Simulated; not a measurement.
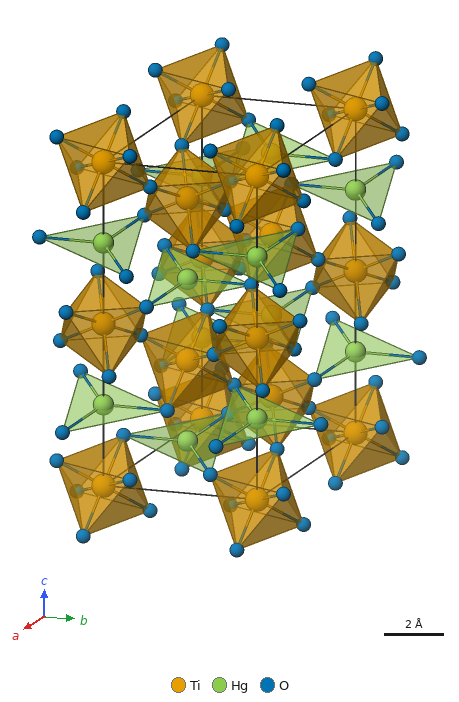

Figure 1. The structure as given in the input (polyhedral view of the cell 3 times as large as that of the calculation, set on its symmetry axes, seen at an oblique angle; polyhedra are completed across the faces of the cell).

# Single-point calculation of TiHgO₃

TiHgO₃ (R-3c, 10 atoms in the cell), computed with DFT, r2SCAN, plane waves, PAW, Ueff = 1 eV on Ti d, no spin polarisation.

The structure derives from an entry of the Crystallography Open Database.

### The input
```yaml
crystal:
  lattice:
    - [2.6485430242, 1.529137028, 4.4172764664]
    - [-2.6485430242, 1.529137028, 4.4172764664]
    - [0.0, -3.058274056, 4.4172764664]
  atoms:
    - { symbol: Ti, position: [0.0, 0.0, 0.0] }
    - { symbol: Ti, position: [0.5, 0.5, 0.5] }
    - { symbol: Hg, position: [0.25, 0.25, 0.25] }
    - { symbol: Hg, position: [0.75, 0.75, 0.75] }
    - { symbol: O, position: [0.6662295258, 0.8337704742, 0.25] }
    - { symbol: O, position: [0.25, 0.6662295258, 0.8337704742] }
    - { symbol: O, position: [0.8337704742, 0.25, 0.6662295258] }
    - { symbol: O, position: [0.75, 0.3337704742, 0.1662295258] }
    - { symbol: O, position: [0.3337704742, 0.1662295258, 0.75] }
    - { symbol: O, position: [0.1662295258, 0.75, 0.3337704742] }
basis:
  ecutwfc: "550 eV"
  precision: f64
kpoints:
  mp_grid: { grid: [6, 6, 6] }
hamiltonian:
  xc: r2scan
  hubbard: { sites: [{ species: Ti, l: d, u_eff: 1.0 }], double_counting: fll }
scf:
  occupations: { method: gaussian, width: 0.02 }
  eigensolver: { kind: davidson }
output:
  forces: true
  eigenvalues: true
  stress: true
```

Hardware: 2 threads of an x86-64 CPU, shared host.

Command:
```bash
dft run input.yaml --threads 2 --pin off --max-ram 5120MiB --backend cpu --events-out ev --progress --plain --runs-dir out
```

### What the program printed
```
Ti: projections on atomic orbitals take those of the free atom [Ne] 3s2 3p6 3d2 4s2, of charge +0.00 (hamiltonian.pseudopotentials.projection_atoms); the dataset's partial waves leave at most 4.1e-7 of an orbital's norm unspanned inside its sphere
Hg: projections on atomic orbitals take those of the free atom [Kr 4d10 4f14] 5s2 5p6 5d10 6s2, of charge +0.00 (hamiltonian.pseudopotentials.projection_atoms); the dataset's partial waves leave at most 1.0e-4 of an orbital's norm unspanned inside its sphere
O: projections on atomic orbitals take those of the free atom [He] 2s2 2p4, of charge +0.00 (hamiltonian.pseudopotentials.projection_atoms); the dataset's partial waves leave at most 1.9e-8 of an orbital's norm unspanned inside its sphere
Engine: dft, x86_64-unknown-linux-gnu
Pseudopotentials: kind: paw
Pseudopotential: Ti, paw, valence charge 12, recommended cutoff 500 eV (meta_gga), Ti.paw
Pseudopotential: Hg, paw, valence charge 20, recommended cutoff 500 eV (meta_gga), Hg.paw
Pseudopotential: O, paw, valence charge 6, recommended cutoff 500 eV (meta_gga), O.paw
Functional definition: r2SCAN
  parameter k0 = 0.174
  parameter k1 = 0.065
  parameter a1 = 4.9479
  exchange = r2scan_x(k0 = k0, k1 = k1, a1 = a1)
  correlation = r2scan_c
davidson cushion auto → off  (block headroom 10 ≥ Hubbard manifold empty extent 8; pin scf.eigensolver.cushion to override)
Crystal: 10 atoms, lattice volume = 107.339 Å³
Basis set: ecut = 550 eV, 3149 PW (Γ), exchange–correlation on 180×180×180 points (64 copies of the dense FFT grid, shifted against one another)
Bands: 60, of which v1, the nominal top of the filled ones, is band 50 counted from 1 (49 counted from 0)
Symmetry: 12 space group operations
Space group: R-3c (ITA 167), of the structure as read, at distance tolerance 4.8e-5 Å
k-points: 32 of 216
Non-local potential: Ti, projectors of the file, l = 0: 3, l = 1: 2, l = 2: 3, l = 3: 1
Non-local potential: Hg, projectors of the file, l = 0: 3, l = 1: 2, l = 2: 2, l = 3: 1
Non-local potential: O, projectors of the file, l = 0: 2, l = 1: 2, l = 2: 1
PAW form: soft (Blöchl's): semilocal exchange-correlation on the pseudo side does not see the compensation charge
PAW frozen core: Ti, regenerated for the run's functional (the file was generated under x = pbe(κ = 0.804, μ = 0.2195149727645171), c = pbe(β = 0.06672455060314922))
PAW frozen core: Hg, regenerated for the run's functional (the file was generated under x = pbe(κ = 0.804, μ = 0.2195149727645171), c = pbe(β = 0.06672455060314922))
PAW frozen core: O, regenerated for the run's functional (the file was generated under x = pbe(κ = 0.804, μ = 0.2195149727645171), c = pbe(β = 0.06672455060314922))
PAW one-centre angular grid: Ti, 590 points (default); XC on 160 Gauss nodes
PAW one-centre angular grid: Hg, 590 points (default); XC on 160 Gauss nodes
PAW one-centre angular grid: O, 302 points (default); XC on 160 Gauss nodes
Initial density: superposition of atomic densities (chi_scale 0.1, normalization cell, long waves of neutral atoms under a Hubbard term (reshape's long-wave potential 0.01 eV rms, cloud 2.26 Å wide))
Initial wavefunctions: pseudopotential atomic-orbital guess
Functional: x = r2scan, c = r2scan; τ floored in thin density (d = 2e-4 eV/Å³)
iter 1 solved again at ethr=5.84e-3 eV; its pass at ethr=1.00e-1 eV (dr2=5.84e0 eV) is discarded
SCF iter   1: F=—  HF=-36079.523470 eV  |F-HF|=—  |Δ(HF+E_count)|=         —  Δρ=8.34e-2  dr2=5.77e0  dr2_τ=8.31e-1  ethr=5.84e-3  ⟨swp⟩=3.1  Hψ=8873  notcnv=0
preconditioner: auto → Resta (q_TF=auto, 2.696 Å⁻¹)  ε∞=8.1  [insulator: Δε(μ)=2.177 eV  Ē_g=11.065 eV  σ=0.020 eV  W_gap=1.00  n_scr=26 (ndim 8)  ℏωp=29.6 eV  f_vac=0.000  D(μ)=0.00/eV (n_scr^D=0)  ε∞_Penn≈8.1]
SCF iter   2: F=—  HF=-36078.970680 eV  |F-HF|=—  |Δ(HF+E_count)|=   5.53e-1  Δρ=4.21e-2  dr2=1.01e0  dr2_τ=2.29e-1  ethr=5.77e-3  ⟨swp⟩=3.7  Hψ=4284  notcnv=0
SCF iter   3: F=—  HF=-36079.127532 eV  |F-HF|=—  |Δ(HF+E_count)|=   1.57e-1  Δρ=1.78e-2  dr2=2.59e-1  dr2_τ=3.31e-2  ethr=1.01e-3  ⟨swp⟩=3.0  Hψ=4453  notcnv=0
iter 4 solved again at ethr=2.30e-5 eV; its pass at ethr=2.59e-4 eV (dr2=2.30e-2 eV) is discarded
SCF iter   4: F=—  HF=-36079.167812 eV  |F-HF|=—  |Δ(HF+E_count)|=   4.03e-2  Δρ=5.47e-3  dr2=2.40e-2  dr2_τ=3.40e-3  ethr=2.30e-5  ⟨swp⟩=3.2  Hψ=8747  notcnv=0  defer=6
SCF iter   5: F=—  HF=-36079.169003 eV  |F-HF|=—  |Δ(HF+E_count)|=   1.19e-3  Δρ=1.12e-3  dr2=1.14e-3  dr2_τ=1.43e-4  ethr=2.30e-5  ⟨swp⟩=3.2  Hψ=4061  notcnv=0  defer=4
SCF iter   6: F=—  HF=-36079.169589 eV  |F-HF|=—  |Δ(HF+E_count)|=   5.86e-4  Δρ=3.94e-4  dr2=9.90e-5  dr2_τ=1.73e-5  ethr=1.14e-6  ⟨swp⟩=4.0  Hψ=4904  notcnv=0  defer=5
SCF iter   7: F=—  HF=-36079.169590 eV  |F-HF|=—  |Δ(HF+E_count)|=   3.71e-7  Δρ=8.21e-5  dr2=4.90e-6  dr2_τ=8.43e-7  ethr=9.90e-8  ⟨swp⟩=3.2  Hψ=4661  notcnv=0  defer=3
SCF iter   8: F=—  HF=-36079.169593 eV  |F-HF|=—  |Δ(HF+E_count)|=   3.48e-6  Δρ=2.46e-5  dr2=4.50e-7  dr2_τ=5.81e-8  ethr=4.90e-9  ⟨swp⟩=4.1  Hψ=4237  notcnv=0  defer=3
SCF iter   9: F=-36079.169593 eV  HF=-36079.169593 eV  |F-HF|=6.40e-10  |Δ(HF+E_count)|=   1.12e-7  Δρ=4.39e-6  dr2=1.35e-8  dr2_τ=1.27e-9  ethr=4.50e-10  ⟨swp⟩=3.1  Hψ=4370  notcnv=0  defer=3
SCF 1 converged in 9 iterations: F = -36079.169593 eV  dr2 = 1.35e-8
  Residual-converged pass: ⟨swp⟩=3.0  Hψ=4427  notcnv=0  max |occ|·‖R‖ = 6.6e-6 eV (tolerance 6.7e-6 eV)  dr2=1.41e-8  dr2_τ=1.33e-9  dr2_onsite=9.90e-10  max |Δocc| = 0.0e0
  greatest PAW one-centre occupation: 1.002 electrons in one spin orbital (limit 2), on the Hg atom at site 3 (counted from 0), in its partial waves of l = 1
```

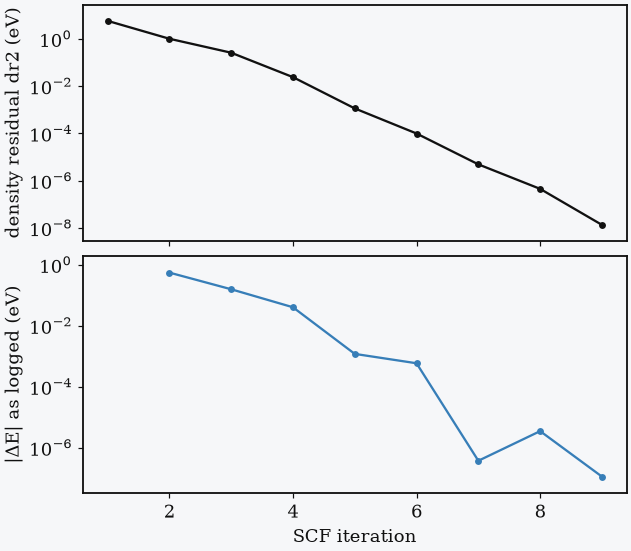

Figure 2. Convergence of the self-consistent field: density residual dr2 and size of the energy change against the SCF iteration. The residual falls at every step.

```
SCF converged after 9 iterations
Free energy (F): -36079.169593 eV
Harris-Foulkes:  -36079.169593 eV  (|F-HF|=6.40e-10)
Internal energy: -36079.169593 eV  (E = F + TS)
E sigma→0 (E₀):  -36079.169593 eV
Fermi energy:    13.556710 eV
--- Per-component energies (eV) ---
  E_band       = -1029.324929
  E_kinetic    = 2821.031138
  E_local      = -7672.036653  (includes V_loc(G=0)·N_el)
  E_nonlocal   = 443.441294
  E_hartree    = 3127.317366
  E_xc         = -1046.902076
  E_vxc        = -1482.605740  (∫ρ·V_xc dr)
  E_hubbard    = 1.688473  (on-site DFT+U / exact-exchange correction)
  E_vhub       = 1.163035  (the Hubbard potential's part of the band-sum identity)
  E_paw        = -23012.122726  (= ΣΔE_a)
  E_vpaw       = -1492.127290  (= ΣTr[D̂ρ^β])
  E_aug_tail   = 0.004588  (compensation charges beyond the density's cutoff)
  E_vtau       = 97.174981  (kinetic-family band-sum trace: ∫τ·v_τ [+ j·A + Jᵃ·Aᵃ] dr)
  E_ewald      = -10740.594584
  E_core_change = -0.996415  (= ΣΔE_core)
  E_smearing   = -0.000000  (= −TS)
  E_closure    = 0.000000  (closes the sum)
  Σ components = -36079.169593   (vs F -36079.169593, Δ=0.00e0)
--- Forces (eV/Å), atoms counted from 1 ---
  atom   1  Ti     0.00000000     0.00000000     0.00000000
  atom   2  Ti     0.00000000     0.00000000     0.00000000
  atom   3  Hg     0.00000000     0.00000000     0.00000000
  atom   4  Hg    -0.00000000     0.00000000     0.00000000
  atom   5  O     -0.01866260    -0.00000000     0.00000000
  atom   6  O      0.00933130    -0.01616228    -0.00000000
  atom   7  O      0.00933130     0.01616228     0.00000000
  atom   8  O     -0.00933130     0.01616228     0.00000000
  atom   9  O      0.01866260    -0.00000000    -0.00000000
  atom  10  O     -0.00933130    -0.01616228    -0.00000000
  max |Σ_I F_I| component: 9.25e-18 eV/Å
--- Stress (GPa, compression-positive) ---
       14.991211       0.000000       0.000000
        0.000000      14.991211       0.000000
       -0.000000       0.000000      14.864504
  P = ⅓ Tr σ = 14.9490 GPa (149.490 kbar)
--- Band table (eV; the first three rows and the last of 32) ---
  k-point 0: bands = ["-102.4156", "-102.4155", "-50.3510", "-50.3510", "-50.3497", "-50.3497", "-50.3332", "-50.3318", "-46.5931", "-46.5860", "-21.8614", "-21.8614", "-21.8355", "-21.7721", "-21.7721", "-21.7444", "-6.7515", "-5.5186", "-5.5186", "-5.0573", "-5.0573", "-5.0271", "6.4904", "6.4904", "7.0473", "7.0473", "7.1868", "7.2569", "7.4749", "7.4749", "7.5718", "7.5718", "7.6418", "7.6536", "7.6536", "7.7928", "8.6448", "8.6448", "9.0016", "9.0016", "9.1547", "9.2059", "10.6665", "11.2249", "11.2249", "11.8405", "12.0233", "12.0233", "12.5560", "12.5560", "14.5573", "15.1771", "15.1771", "15.2606", "15.9796", "16.5944", "16.5944", "17.1065", "17.8544", "17.8544"]
  k-point 1: bands = ["-102.4156", "-102.4154", "-50.3510", "-50.3509", "-50.3498", "-50.3498", "-50.3331", "-50.3319", "-46.5926", "-46.5865", "-21.8556", "-21.8555", "-21.8294", "-21.7786", "-21.7781", "-21.7507", "-6.6380", "-5.4976", "-5.4846", "-5.1644", "-5.0918", "-5.0591", "6.3094", "6.4713", "6.8095", "6.8891", "6.9778", "6.9909", "7.2316", "7.3063", "7.5462", "7.5477", "7.7920", "7.9330", "8.1427", "8.1790", "8.4148", "8.6065", "8.9698", "9.0620", "9.3119", "9.9420", "10.7356", "11.1815", "11.2584", "11.6409", "11.7557", "11.7594", "12.4691", "12.4813", "14.9594", "15.1696", "15.3843", "15.5674", "16.2595", "16.7199", "16.7469", "17.0188", "17.9312", "17.9437"]
  k-point 2: bands = ["-102.4154", "-102.4152", "-50.3509", "-50.3507", "-50.3501", "-50.3500", "-50.3329", "-50.3322", "-46.5912", "-46.5878", "-21.8399", "-21.8393", "-21.8129", "-21.7958", "-21.7946", "-21.7675", "-6.3277", "-5.5098", "-5.3940", "-5.3885", "-5.1826", "-5.1437", "6.0221", "6.2842", "6.4852", "6.5148", "6.7789", "6.8529", "7.1185", "7.2462", "7.4499", "7.4530", "8.0257", "8.2933", "8.3512", "8.6079", "8.7370", "8.8670", "8.9694", "9.2890", "9.3785", "10.3213", "10.6548", "10.7176", "11.1639", "11.6596", "11.6854", "11.8568", "12.1904", "12.2865", "15.2851", "15.4220", "15.8456", "16.2653", "16.6128", "16.7227", "16.7567", "17.2513", "18.4307", "18.4411"]
  k-point 31: bands = ["-102.4153", "-102.4153", "-50.3504", "-50.3504", "-50.3504", "-50.3504", "-50.3327", "-50.3327", "-46.5895", "-46.5895", "-21.8170", "-21.8170", "-21.8170", "-21.8170", "-21.7914", "-21.7914", "-5.9280", "-5.9280", "-5.2859", "-5.2859", "-5.2859", "-5.2859", "6.7149", "6.7149", "6.8132", "6.8132", "6.8132", "6.8132", "7.1204", "7.1204", "7.1204", "7.1204", "7.9488", "7.9488", "8.5258", "8.5258", "8.5258", "8.5258", "9.1781", "9.1781", "9.9778", "9.9778", "9.9778", "9.9778", "11.4187", "11.4187", "12.0368", "12.0368", "12.0368", "12.0368", "15.5993", "15.5993", "16.4264", "16.4264", "16.4264", "16.4264", "17.3630", "17.3630", "19.2312", "19.2312"]
Occupation matrices written to [file]
```

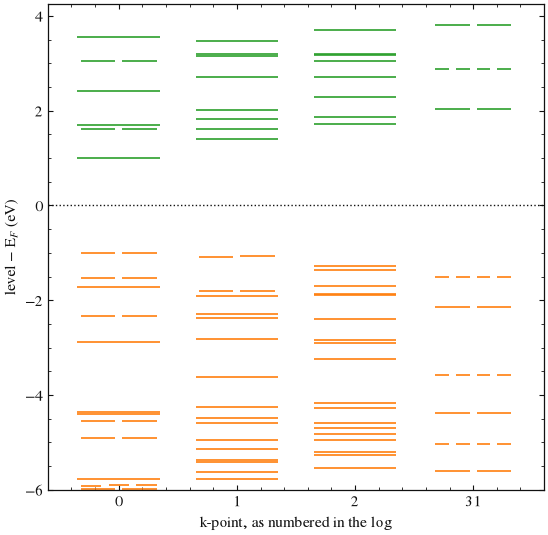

Figure 3. Kohn–Sham levels near the Fermi level (dotted) at the few k-points that the log prints; levels within 0.02 eV of each other stand side by side. Among these points the highest filled and lowest empty levels are 2.00 eV apart, which is the gap on the mesh.

### Summary

```json
{"quantity": "outcome", "value": "converged"}
{"quantity": "space group (tolerance 0.01 Å)", "value": "R-3c (167)"}
{"quantity": "electrons treated", "value": "100"}
{"quantity": "free energy", "value": "−36079.1696 eV"}
{"quantity": "Fermi energy", "value": "13.557 eV"}
{"quantity": "gap on the k-point mesh", "value": "2.00 eV"}
{"quantity": "pressure", "value": "14.95 GPa"}
{"quantity": "largest force (length of the vector)", "value": "0.019 eV/Å"}
{"quantity": "wall time", "value": "11 s (CPU time 22 s)"}
{"quantity": "peak memory", "value": "1.1 GiB"}
```

### Remarks

Settings chosen away from the usual ones: scf.eigensolver.kind set to davidson; basis.precision set to f64; hamiltonian.hubbard set to {"sites": [{"species": "Ti", "l": "d", "u_eff": 1.0}], "double_counting": "fll"}; basis.ecutwfc set to 550 eV (from 500). Spin–orbit coupling is left out, which matters for Hg. The cell is under a pressure of 14.9 GPa at this level, so it is not at its equilibrium volume.
